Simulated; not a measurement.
**LaBiS$_{2}$O: densities and their changes**

Space group P4/nmm. The cell comes from a database of computed structures, not from a measurement.

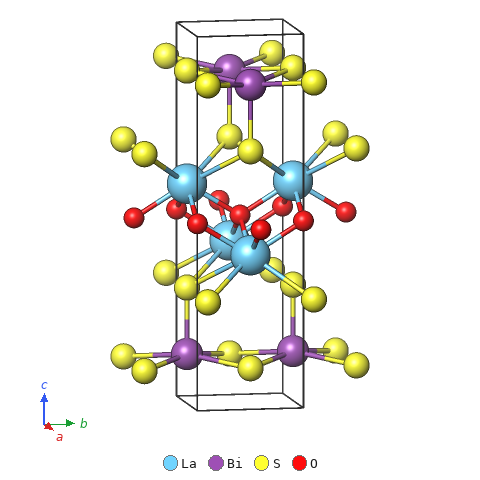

The conventional cell.

```cif
data_structure
_symmetry_space_group_name_H-M 'P 1'
_symmetry_Int_Tables_number 1
_cell_length_a 4.0555
_cell_length_b 4.0555
_cell_length_c 14.1733
_cell_angle_alpha 90.000
_cell_angle_beta 90.000
_cell_angle_gamma 90.000
_cell_volume 233.11
loop_
_atom_site_label
_atom_site_type_symbol
_atom_site_fract_x
_atom_site_fract_y
_atom_site_fract_z
_atom_site_occupancy
La1 La 0.50000 0.00000 0.58774 1
La2 La 0.00000 0.50000 0.41226 1
Bi1 Bi 0.00000 0.50000 0.86778 1
Bi2 Bi 0.50000 0.00000 0.13223 1
S1 S 0.50000 0.00000 0.89002 1
S2 S 0.00000 0.50000 0.10998 1
S3 S 0.00000 0.50000 0.69020 1
S4 S 0.50000 0.00000 0.30980 1
O1 O 0.00000 0.00000 0.50000 1
O2 O 0.50000 0.50000 0.50000 1
```

The calculation used an electronic-structure code, DFT PBE, scalar-relativistic, plane waves, PAW.

Core electrons are frozen (PAW), so the maps are meaningful between the atoms, not at the nuclei.

Part 1: Bonding charge

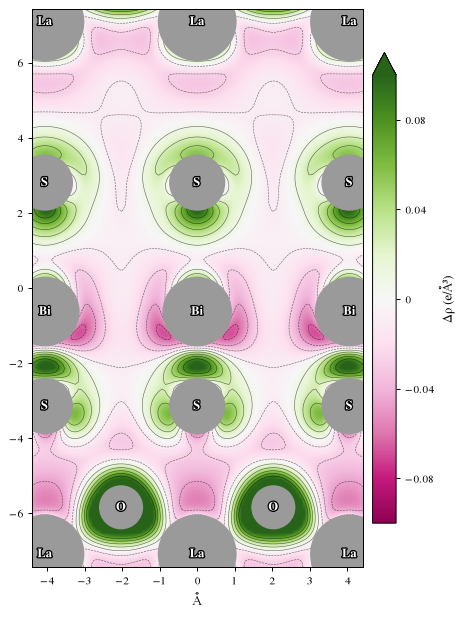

*Density of the crystal less the sum of free-atom densities: a map on the (010) plane of the conventional cell, with grey discs over the atomic cores. Cores are masked to 1.0 Å (La), 0.9 Å (Bi), 0.7 Å (S) and 0.6 Å (O).*

Where does charge go when the atoms form this crystal?

Answer. La–O (2.38 Å): Δρ is +0.03 e/Å³ at the midpoint (close to a masked core, so read it with care).
Bi–S (2.52 Å): Δρ is +0.08 e/Å³ at the midpoint, with a peak of 0.11 e/Å³ 1.0 Å from S: bond charge of a polar bond.
La–S (3.21 Å): Δρ is about zero at the midpoint, so little or no bond charge builds up halfway (this contact isn't in the plane drawn).
Over the whole cell, outside the masked cores, the largest gain lies at the edge of the masked core of O, and the largest loss, 0.07 e/Å³, lies 1.1 Å from a bismuth nucleus.
In all about 0.27 e an atom is rearranged against the free atoms.
Bader charges: La +2.01, Bi +1.25, S −1.05 to −0.94 and O −1.28 e.

Part 2: States by energy

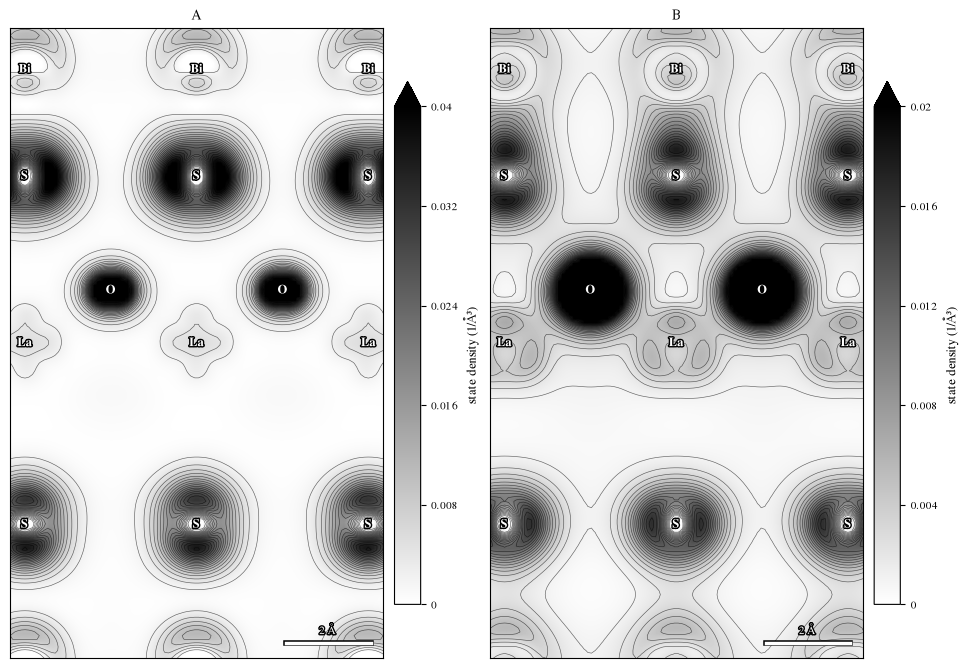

LaBiS$_{2}$O: densities of the states in two energy windows, on the (010) plane of the conventional cell.

The windows, about the valence-band maximum, are −3.3 to −1.6 eV and −0.6 to 0.0 eV. Which panel shows which?

Answer. Panel A: −0.6 to 0.0 eV, the top of the valence band, mainly S 3p (75 %) and O 2p (10 %).
Panel B: −3.3 to −1.6 eV, the middle third of the upper valence band, mainly S 3p (35 %), O 2p (35 %) and Bi 6p (10 %).
The characters are Löwdin shares on a minimal set of atomic orbitals.

Part 3: Moving an atom

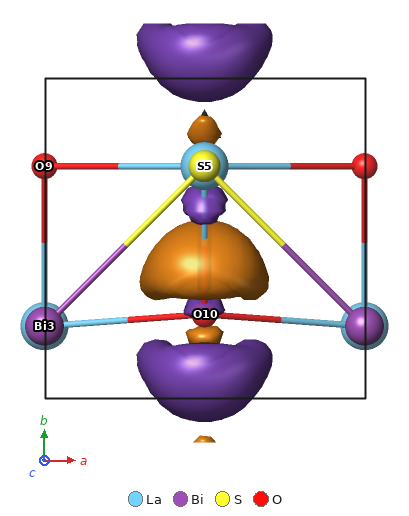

O10 was moved by 0.15 Å along [0 1 0] in the axes of the cell drawn (arrow, not to scale). Change of the density less the rigid motion of the neutral atom's own density: orange surfaces at +0.02 and purple ones at −0.02 e/Å³, in the cell of the calculation (origin moved) seen along the c axis.

Describe the electronic response.

Answer. About 0.14 e is rearranged in the cell. Outside the cores the largest gain lies at the edge of the masked core of O, and the largest loss, 0.06 e/Å³, lies 0.9 Å from an oxygen nucleus.

How much does the computed force on the atom change?

Answer. The force on it changes by 1.19 eV/Å along the move, against it: a stiffness of about 7.9 eV/Å² for this sublattice shift.

Part 4: Change of volume

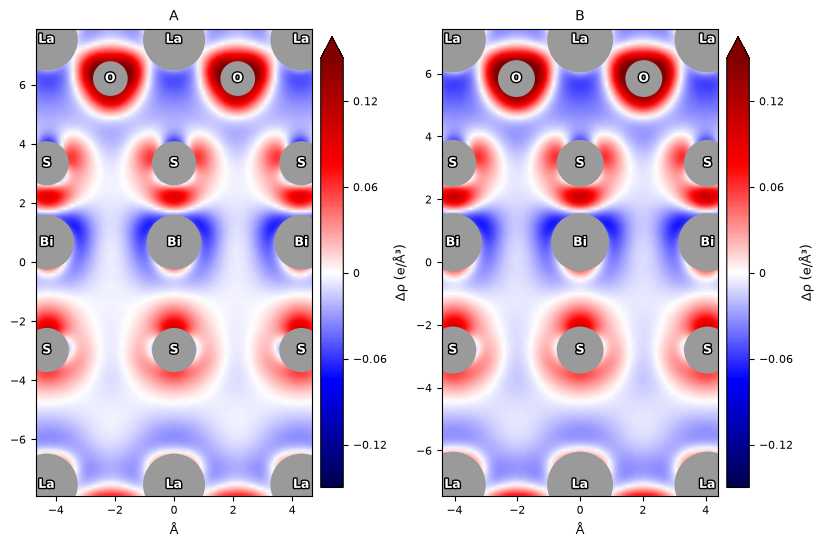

LaBiS$_{2}$O: deformation density on the (010) plane of the conventional cell at two volumes, with the same fractional coordinates and one colour scale. Grey discs cover the cores.

Which panel is the larger cell, by how much, and what changes?

Answer. A is the larger cell: A has 120 % of the volume of B.
- From B to A, Bi–S goes from 2.52 to 2.67 Å, and Δρ at its midpoint from +0.08 to +0.07 e/Å³.
- The pressure is 0.3 GPa in B and −9.7 GPa in A.
- Bader charges in B: La +2.01, Bi +1.25, S −1.05 to −0.94 and O −1.28 e; in A: La +2.06, Bi +1.21, S −1.05 to −0.92 and O −1.31 e.
- The rearranged charge is 0.27 e an atom in B and 0.28 e in A.
- The scaled cell isn't relaxed: forces reach 1.7 eV/Å.

Part 5: Taking out a sublattice

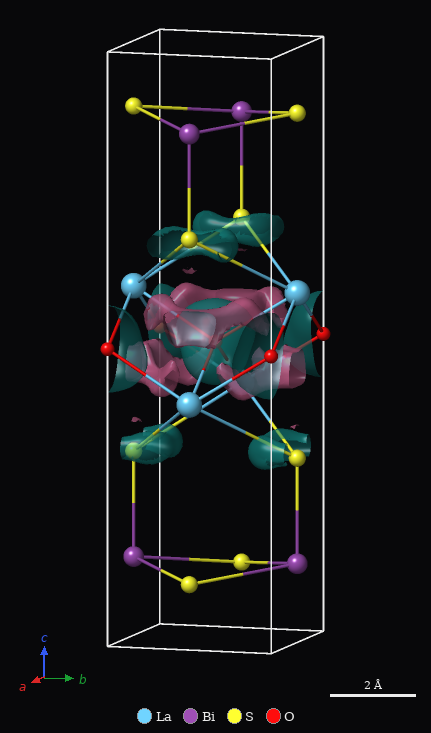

Density of the crystal less the densities of its La sublattice and of the rest (Bi, S and O), each computed alone with the atoms in place (the rest with spin, the La sublattice without): teal surfaces at +0.04 and pink ones at −0.04 e/Å³, in the conventional cell seen slightly off an axis (the regions close to the nuclei are left out). Cores are masked to 1.0 Å (La), 0.9 Å (Bi), 0.7 Å (S) and 0.6 Å (O).

How does charge move when the La sublattice is put in?

Answer. Over the whole cell, outside the masked cores, the largest gain lies at the edge of the masked core of O, and the largest loss, 0.05 e/Å³, lies 1.2 Å from a lanthanum nucleus and 1.7 Å from an oxygen one.
- About 0.7 e is rearranged for each La atom.
- By Bader's partition La carries +2.01 e, so it gives electrons to the rest.

How much energy binds the La sublattice to the rest, with both frozen?

Answer. E(crystal) − E(La sublattice) − E(rest) is −13.0 eV for each La atom (negative: bound). The references are the frozen sublattices, not the elements, so this isn't a formation energy. A moment in a sublattice run without spin would make it less negative.

Part 6: Putting it together

Charge passes from La (Pauling electronegativity 1.10, the largest loss an atom) to O (3.44, the largest gain), the direction that the scale predicts; the Bader charges fall short of whole formal charges, as they usually do. The two pressures give a mean stiffness −ΔP/Δln V of about 55 GPa over this range, with the atoms held at their fractional positions.

Run times: 66 s (base cell), 22 s (state densities), 84 s (moved atom), 60 s (scaled cell), 79 s (the rest) and 23 s (sublattice La), on 2 threads of Arm Neoverse N1, with other jobs on the host.
